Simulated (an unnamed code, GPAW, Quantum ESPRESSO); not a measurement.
# Angle-resolved view of monolayer T-CdI2, part 4 of 7

Aim: the bands that angle-resolved photoemission would see on monolayer T-CdI2, and the vacuum level.

unnamed code, Quantum ESPRESSO 7.5 and GPAW 26.7.0; DFT, PBEsol, plane-wave PAW, default files, scalar-relativistic (the session's first sound run).

So far, gap on the k-mesh (eV): step 2 (the crystal that the slab is cut from, PBEsol) 2.27; step 3 (relaxation, PBEsol) 2.54; step 4 (bands by layer, PBEsol) 2.54; step 5 (with spin–orbit coupling, PBEsol spin-orbit) 2.23.

**6. The same cell in Quantum ESPRESSO**

This step: DFT, PBEsol, plane waves, ultrasoft GBRV pseudopotentials, scalar-relativistic (Quantum ESPRESSO 7.5).

The main run's cell is run in Quantum ESPRESSO, with other potentials, to see which digits hang on the program.

scf.in

```
&control
  calculation = 'scf'
  prefix = 'pes'
  outdir = './tmp'
  pseudo_dir = './pp'
  tprnfor = .true.
/
&system
  ibrav = 0
  nat = 3
  ntyp = 2
  ecutwfc = 40.0
  ecutrho = 200.0
  occupations = 'smearing'
  nbnd = 21
  smearing = 'fd'
  degauss = 0.00147
/
&electrons
  conv_thr = 1.8e-08
  mixing_beta = 0.3
  electron_maxstep = 120
  mixing_mode = 'local-TF'
/
ATOMIC_SPECIES
I 126.9045 i_pbesol_v1.uspp.F.UPF
Cd 112.4140 cd_pbesol_v1.uspp.F.UPF
CELL_PARAMETERS angstrom
 4.286228007 0.000000000 0.000000000
 -2.143114004 3.711982341 0.000000000
 0.000000000 0.000000000 18.443445786
ATOMIC_POSITIONS crystal
I -0.000000000 -0.000000000 0.590397942
Cd 0.333333333 0.666666667 0.500018841
I 0.666666667 0.333333333 0.409639282
K_POINTS automatic
6 6 1 0 0 0
```

Run with:

```console
$ OMP_NUM_THREADS=1 mpirun -n 4 pw.x -nk 4 -in scf.in > scf.out
```

What it wrote:

```text
Program PWSCF v.7.5 starts

     This program is part of the open-source Quantum ESPRESSO suite
     for quantum simulation of materials; please cite
         "P. Giannozzi et al., J. Phys.:Condens. Matter 21 395502 (2009);
         "P. Giannozzi et al., J. Phys.:Condens. Matter 29 465901 (2017);
         "P. Giannozzi et al., J. Chem. Phys. 152 154105 (2020);
          URL
     in publications or presentations arising from this work. More details at

     Parallel version (MPI & OpenMP), running on       4 processor cores
     Number of MPI processes:                 4
     Threads/MPI process:                     1

     MPI processes distributed on     1 nodes
     171608 MiB available memory on the printing compute node when the environment starts

     Current dimensions of program PWSCF are:
     Max number of different atomic species (ntypx) = 10
     Max number of k-points (npk) =  40000
     Max angular momentum in pseudopotentials (lmaxx) =  4
     Message from routine setup:
     using ibrav=0 with symmetry is DISCOURAGED, use correct ibrav instead

     K-points division:     npool     =       4
     Subspace diagonalization in iterative solution of the eigenvalue problem:
     a serial algorithm will be used

     G-vector sticks info
     --------------------
     sticks:   dense  smooth     PW     G-vecs:    dense   smooth      PW
     Sum         913     733    211                94717    67749   10677

     Using Slab Decomposition

     bravais-lattice index     =            0
     lattice parameter (alat)  =       8.0998  a.u.
     unit-cell volume          =    1980.2492 (a.u.)^3
     number of atoms/cell      =            3
     number of atomic types    =            2
     number of electrons       =        26.00
     number of Kohn-Sham states=           21
     kinetic-energy cutoff     =      40.0000  Ry
     charge density cutoff     =     200.0000  Ry
     scf convergence threshold =      1.8E-08
     mixing beta               =       0.3000
     number of iterations used =            8  local-TF  mixing
     Exchange-correlation= SLA  PW   PSX  PSC
                           (   1   4  10   8   0   0   0)

     celldm(1)=   8.099797  celldm(2)=   0.000000  celldm(3)=   0.000000
     celldm(4)=   0.000000  celldm(5)=   0.000000  celldm(6)=   0.000000

     crystal axes: (cart. coord. in units of alat)
               a(1) = (   1.000000   0.000000   0.000000 )
               a(2) = (  -0.500000   0.866025   0.000000 )
               a(3) = (   0.000000   0.000000   4.302955 )

     reciprocal axes: (cart. coord. in units 2 pi/alat)
               b(1) = (  1.000000  0.577350 -0.000000 )
               b(2) = (  0.000000  1.154701  0.000000 )
               b(3) = (  0.000000 -0.000000  0.232398 )

     PseudoPot. # 1 for I  read from file:
     ./pp/i_pbesol_v1.uspp.F.UPF
     Pseudo is Ultrasoft + core correction, Zval =  7.0
     Generated by new atomic code, or converted to UPF format
     Using radial grid of  893 points,  6 beta functions with:
                l(1) =   0
                l(2) =   0
                l(3) =   1
                l(4) =   1
                l(5) =   2
                l(6) =   2
     Q(r) pseudized with  8 coefficients,  rinner =    1.500   1.500   1.500
                                                       1.500   1.500

     PseudoPot. # 2 for Cd read from file:
     ./pp/cd_pbesol_v1.uspp.F.UPF
     Pseudo is Ultrasoft + core correction, Zval = 12.0
     Generated by new atomic code, or converted to UPF format
     Using radial grid of  889 points,  6 beta functions with:
                l(1) =   0
                l(2) =   0
                l(3) =   1
                l(4) =   1
                l(5) =   2
                l(6) =   2
     Q(r) pseudized with  6 coefficients,  rinner =    1.000   1.000   1.000
                                                       1.000   1.000

     atomic species   valence    mass     pseudopotential
     I                 7.00   126.90450     I ( 1.00)
     Cd               12.00   112.41400     Cd( 1.00)

      6 Sym. Ops. (no inversion) found

   Cartesian axes

     site n.     atom                  positions (alat units)
         1        I      tau(   1) = (   0.0000000   0.0000000   2.5404557  )
         2        Cd     tau(   2) = (  -0.0000000   0.5773503   2.1515585  )
         3        I      tau(   3) = (   0.5000000   0.2886751   1.7626594  )

     number of k points=     7  Fermi-Dirac smearing, width (Ry)=  0.0015
                       cart. coord. in units 2pi/alat
        k(    1) = (   0.0000000   0.0000000   0.0000000), wk =   0.0555556
        k(    2) = (   0.0000000   0.1924501   0.0000000), wk =   0.3333333
        k(    3) = (   0.0000000   0.3849002   0.0000000), wk =   0.3333333
        k(    4) = (   0.0000000  -0.5773503   0.0000000), wk =   0.1666667
        k(    5) = (   0.1666667   0.2886751   0.0000000), wk =   0.3333333
        k(    6) = (   0.1666667   0.4811252   0.0000000), wk =   0.6666667
        k(    7) = (   0.3333333   0.5773503   0.0000000), wk =   0.1111111

     Dense  grid:    94717 G-vectors     FFT dimensions: (  40,  40, 160)

     Smooth grid:    67749 G-vectors     FFT dimensions: (  36,  36, 144)

     Check: negative core charge=   -0.000002

     Initial potential from superposition of free atoms

     starting charge      25.4998, renormalised to      26.0000

     negative rho (up, down):  2.123E-02 0.000E+00
     Starting wfcs are   17 randomized atomic wfcs +    4 random wfcs

     Self-consistent Calculation

     iteration #  1     ecut=    40.00 Ry     beta= 0.30
     Davidson diagonalization with overlap
     ethr =  1.00E-02,  avg # of iterations =  9.3

     Threshold (ethr) on eigenvalues was too large:
     Diagonalizing with lowered threshold

     Davidson diagonalization with overlap
     ethr =  9.85E-05,  avg # of iterations =  5.6

     negative rho (up, down):  2.068E-02 0.000E+00

     total energy              =    -244.86622792 Ry
     estimated scf accuracy    <       0.02822547 Ry

     iteration #  2     ecut=    40.00 Ry     beta= 0.30
     Davidson diagonalization with overlap
     ethr =  1.09E-04,  avg # of iterations =  1.0

     negative rho (up, down):  2.000E-02 0.000E+00

     total energy              =    -244.85847235 Ry
     estimated scf accuracy    <       0.01784467 Ry

     iteration #  3     ecut=    40.00 Ry     beta= 0.30
     Davidson diagonalization with overlap
     ethr =  6.86E-05,  avg # of iterations =  2.0

     negative rho (up, down):  2.059E-02 0.000E+00

     total energy              =    -244.86138539 Ry
     estimated scf accuracy    <       0.00052729 Ry

     iteration #  4     ecut=    40.00 Ry     beta= 0.30
     Davidson diagonalization with overlap
     ethr =  2.03E-06,  avg # of iterations =  8.7

     negative rho (up, down):  2.127E-02 0.000E+00

     total energy              =    -244.86138324 Ry
     estimated scf accuracy    <       0.00020493 Ry

     iteration #  5     ecut=    40.00 Ry     beta= 0.30
     Davidson diagonalization with overlap
     ethr =  7.88E-07,  avg # of iterations =  2.4

     negative rho (up, down):  2.120E-02 0.000E+00

     total energy              =    -244.86140166 Ry
     estimated scf accuracy    <       0.00005273 Ry

     iteration #  6     ecut=    40.00 Ry     beta= 0.30
     Davidson diagonalization with overlap
     ethr =  2.03E-07,  avg # of iterations =  1.6

     negative rho (up, down):  2.079E-02 0.000E+00

     total energy              =    -244.86140287 Ry
     estimated scf accuracy    <       0.00003895 Ry

     iteration #  7     ecut=    40.00 Ry     beta= 0.30
     Davidson diagonalization with overlap
     ethr =  1.50E-07,  avg # of iterations =  2.0

     negative rho (up, down):  2.081E-02 0.000E+00

     total energy              =    -244.86140789 Ry
     estimated scf accuracy    <       0.00001617 Ry

     iteration #  8     ecut=    40.00 Ry     beta= 0.30
     Davidson diagonalization with overlap
     ethr =  6.22E-08,  avg # of iterations =  1.7

     negative rho (up, down):  2.130E-02 0.000E+00

     total energy              =    -244.86140298 Ry
     estimated scf accuracy    <       0.00001415 Ry

     iteration #  9     ecut=    40.00 Ry     beta= 0.30
     Davidson diagonalization with overlap
     ethr =  5.44E-08,  avg # of iterations =  2.0

     negative rho (up, down):  2.117E-02 0.000E+00

     total energy              =    -244.86140607 Ry
     estimated scf accuracy    <       0.00000156 Ry

     iteration # 10     ecut=    40.00 Ry     beta= 0.30
     Davidson diagonalization with overlap
     ethr =  5.99E-09,  avg # of iterations =  3.9

     negative rho (up, down):  2.118E-02 0.000E+00

     total energy              =    -244.86140666 Ry
     estimated scf accuracy    <       0.00000017 Ry

     iteration # 11     ecut=    40.00 Ry     beta= 0.30
     Davidson diagonalization with overlap
     ethr =  6.36E-10,  avg # of iterations =  3.9

     negative rho (up, down):  2.118E-02 0.000E+00

     total energy              =    -244.86140666 Ry
     estimated scf accuracy    <       0.00000003 Ry

     iteration # 12     ecut=    40.00 Ry     beta= 0.30
     Davidson diagonalization with overlap
     ethr =  1.33E-10,  avg # of iterations =  3.1

     negative rho (up, down):  2.120E-02 0.000E+00

     End of self-consistent calculation

          k = 0.0000 0.0000 0.0000 (  8453 PWs)   bands (ev):

   -14.6167 -14.0562 -10.0903 -10.0903  -9.9560  -9.8766  -9.8766  -5.8613
    -3.3639  -2.9846  -2.9846  -2.6744  -2.6744   0.1970   1.7020   3.0791
     3.3199   3.5018   3.5018   4.1756   5.3006

          k = 0.0000 0.1925 0.0000 (  8418 PWs)   bands (ev):

   -14.4926 -14.0320 -10.0712 -10.0276  -9.9303  -9.8831  -9.8720  -5.8812
    -3.9387  -3.3374  -3.3296  -3.2457  -2.6638   0.7025   2.3675   3.0689
     3.4706   3.6434   3.9307   4.6603   5.0080

          k = 0.0000 0.3849 0.0000 (  8466 PWs)   bands (ev):

   -14.2137 -13.9901 -10.0508  -9.9621  -9.8767  -9.8417  -9.8134  -6.1901
    -5.0654  -4.0369  -3.8509  -3.0659  -2.7584   0.2469   2.5223   3.6081
     4.1572   4.3451   4.4324   4.8035   5.2484

          k = 0.0000-0.5774 0.0000 (  8474 PWs)   bands (ev):

   -14.0286 -13.9991 -10.0493  -9.9729  -9.8618  -9.8160  -9.7076  -6.4930
    -5.5219  -4.0891  -4.0699  -3.0176  -2.8153  -0.1401   2.4367   3.7249
     3.8213   4.3396   5.5670   5.5759   5.8456

          k = 0.1667 0.2887 0.0000 (  8452 PWs)   bands (ev):

   -14.2900 -13.9981 -10.0437  -9.9479  -9.9019  -9.8639  -9.8521  -6.0409
    -4.5861  -4.3526  -3.4890  -3.1785  -2.9372   0.7417   3.1546   3.2089
     3.7577   4.1353   4.4898   4.7956   5.0257

          k = 0.1667 0.4811 0.0000 (  8466 PWs)   bands (ev):

   -14.0553 -13.9750 -10.0070  -9.9414  -9.8663  -9.8326  -9.7662  -6.3762
    -5.2597  -4.5462  -4.0993  -3.2280  -2.9416   0.4027   3.2080   3.6691
     4.1930   4.3457   5.0234   5.6171   5.8546

          k = 0.3333 0.5774 0.0000 (  8448 PWs)   bands (ev):

   -13.9705 -13.9705  -9.9162  -9.9162  -9.8489  -9.8338  -9.8338  -6.3995
    -4.9905  -4.9905  -4.6287  -3.1485  -3.1485   0.5871   3.6440   3.6440
     5.0195   5.1448   5.5862   5.6795   5.6797

     the Fermi energy is    -1.7721 ev

!    total energy              =    -244.86140666 Ry
     estimated scf accuracy    <          4.4E-09 Ry
     smearing contrib. (-TS)   =       0.00000000 Ry
     internal energy E=F+TS    =    -244.86140666 Ry

     The total energy is F=E-TS. E is the sum of the following terms:
     one-electron contribution =    -519.20159145 Ry
     hartree contribution      =     269.88749980 Ry
     xc contribution           =    -134.80428191 Ry
     ewald contribution        =     139.25696690 Ry

     convergence has been achieved in  12 iterations

     negative rho (up, down):  2.120E-02 0.000E+00

     Forces acting on atoms (cartesian axes, Ry/au):

     atom    1 type  1   force =     0.00000000   -0.00000000    0.00202572
     atom    2 type  2   force =     0.00000000    0.00000000   -0.00000198
     atom    3 type  1   force =     0.00000000    0.00000000   -0.00202373

     Total force =     0.002863     Total SCF correction =     0.000072

     XML data file, charge density, pseudopotentials, collected wavefunctions

     Called by init_run:

     Called by electrons:

     Called by c_bands:

     Called by *egterg:

     Called by h_psi:

     General routines

     Parallel routines

=------------------------------------------------------------------------------=
   JOB DONE.
=------------------------------------------------------------------------------=
```

Numbers from this step:

| Quantity | Value |
| --- | --- |
| free energy | -3331.5092 eV |
| Fermi energy | -1.772 eV |
| gap on the k-mesh | 2.524 eV |

**7. Quantum ESPRESSO: planar potential**

pp.x writes the bare plus Hartree potential and average.x takes its planar mean, whose flat part in the vacuum is the vacuum level.

pp.in

```
&inputpp
  prefix = 'pes'
  outdir = './tmp'
  filplot = 'v.dat'
  plot_num = 11
/
```

average.in

```
1
v.dat
1.0
400
3
3.779
```

Run with:

```console
$ OMP_NUM_THREADS=1 pp.x -in pp.in > pp.out
$ OMP_NUM_THREADS=1 average.x < average.in > average.out
```

What it wrote:

```text
[banner, memory and clock lines left out]
Program POST-PROC v.7.5 starts

          URL

     ./tmp/pes.save/

     IMPORTANT: XC functional enforced from input :
     Exchange-correlation= PBESOL
                           (   1   4  10   8   0   0   0)
     Any further DFT definition will be discarded
     Please, verify this is what you really want

     G-vector sticks info

     Check: negative core charge=   -0.000002

     negative rho (up, down):  2.120E-02 0.000E+00

     Calling punch_plot, plot_num =  11
     Writing data to file  v.dat
     Message from routine chdens:
     namelist plot not found or invalid, exiting
```

This step gave:

```yaml
ionisation_potential_upper_face: 6.410 eV
upper_vacuum_level_less_the_lowest_empty_level_kohn_sham_affinity: 3.886 eV
ionisation_potential_lower_face: 6.410 eV
```

From the valence-band maximum. The planar mean, electrostatic potential by z:

```
z (Å)  planar mean, electrostatic potential (eV)
    0                                       6.41
    1                                       6.41
    2                                       6.41
    3                                       6.41
    4                                       6.41
    5                                       6.38
    6                                       5.90
    7                                      -2.96
    8                                      -6.16
    9                                      -3.30
   10                                      -1.57
   11                                      -9.32
   12                                       4.53
   13                                       6.31
   14                                       6.40
   15                                       6.41
   16                                       6.41
   17                                       6.41
   18                                       6.41
```

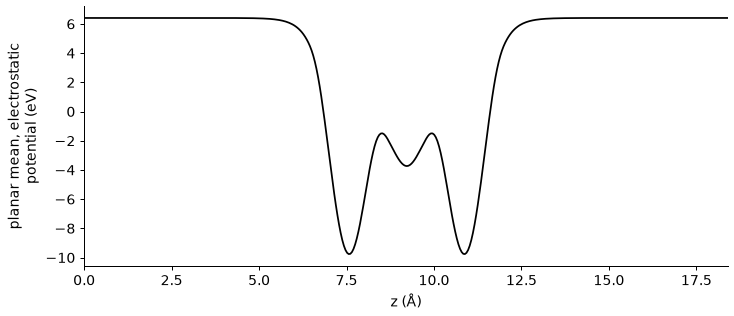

Planar mean, electrostatic potential against z.

(Part 4 of 7 ends here.)

[Logs are printed without paths, hosts, clocks, repeated set-up lines and the standing remarks that a program may print on its own settings, such as how far it seeks lower states.]

[Hosts, paths, dates, database ids (printed as entryN), source tags and the programs' standing remarks are cut or masked in the printed files.]

[Maps of the electrostatic potential energy from the unnamed code leave out the sawtooth potential of an applied field or a dipole correction, so their vacuum need not be flat; work functions include it.]
